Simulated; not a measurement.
# Which axis? Three views of AlN

AlN (space group P6₃/mmc, No. 194); a = 3.276 Å and c = 4.101 Å. This is the relaxed structure, by LDA.

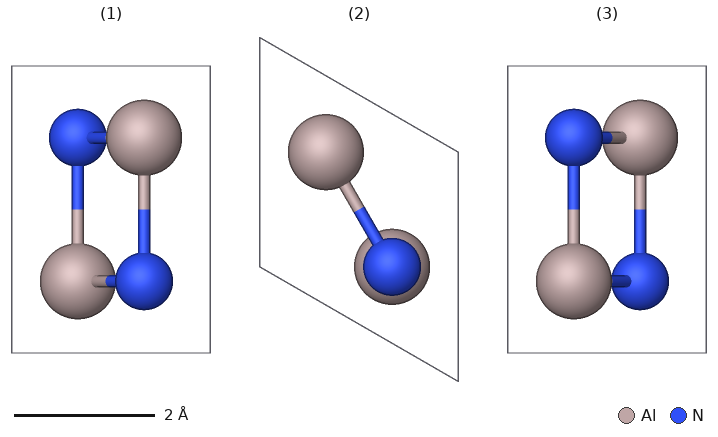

## Questions

1. Which panel looks down c?

## Answers

1. Panel (2). Down c the outline of a hexagonal cell is a rhombus with angles of 60° and 120°, 3.28 Å on a side. The other two show rectangles of 2.84 by 4.10 Å, since a and b make an angle of 120° and so one of them is seen foreshortened.

Atoms that lie behind one another merge in such a view: the 4 balls drawn show at 4 places down a, 4 places down b and 2 places down c.

This is not the usual form of AlN, which has the space group P6₃mc.

Cost of the run (cell relaxation, LDA, AlN, 4 atoms, k-mesh 9×9×6, cutoff 420 eV): 2.4 s of wall time on 4 threads of Arm Neoverse V1, shared host.
